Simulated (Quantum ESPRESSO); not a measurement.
# The Ni K absorption edge of BeNi

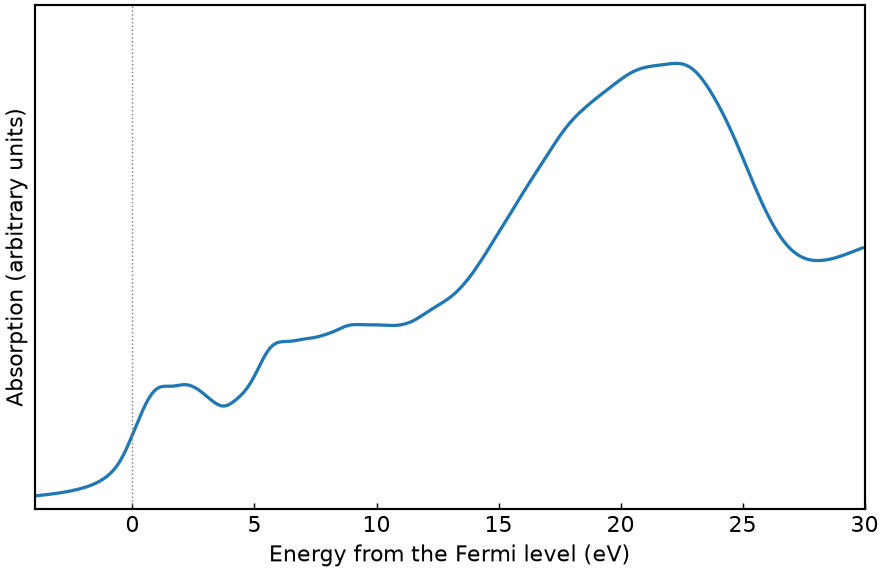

BeNi, cubic, space group Pm3̄m (No. 221), a = 2.587 Å. The nearest neighbours of the Ni atom in question are eight Be at 2.24 Å and six Ni at 2.59 Å. The Ni K edge was computed with LDA in Quantum ESPRESSO's XSpectra, from dipole transitions into the empty bands. One of the 18 atoms of the repeated cell carries a core hole, and the excited electron sits in the lowest empty state. The lines are broadened by a Lorentzian of 0.72 eV half width that widens to 1.75 eV at 25 eV.

The strongest maximum lies 22.3 eV above the Fermi level; a further maximum stands at 2.1 eV. The weak maximum at 2.1 eV lies ahead of the main rise: p character mixed into the empty Ni 3d bands. It climbs through half its greatest height at 13.5 eV. Quadrupole transitions into the 3d states, which add to the pre-edge, are left out. The cell is small for a core hole: its images are 5.8 Å away. The run started from a magnetic order, but its moments vanished. The structure is taken as given: this run doesn't tell whether it is the form that the compound takes at room conditions.

What the underlying runs cost (BeNi, cutoff 47 Ry), all on 4 MPI ranks of Arm Neoverse V2, shared host:

| program | run | level | atoms | k-mesh | core hole | wall time |
| --- | --- | --- | --- | --- | --- | --- |
| Quantum ESPRESSO's pw.x | SCF | LDA, spin-polarised | 2 | 10×10×10 | – | 4.3 s |
| Quantum ESPRESSO's pw.x | SCF | LDA, spin-polarised | 18 | 5×5×5 | XCH | 8.2 min |
| Quantum ESPRESSO's xspectra.x | absorption spectrum | LDA | 18 | 5×5×5 | XCH | 3.2 min |

Each time is that of one step. Some steps read the files of earlier runs, which need not all be listed here.

[This study's Quantum ESPRESSO runs used version 7.5.]
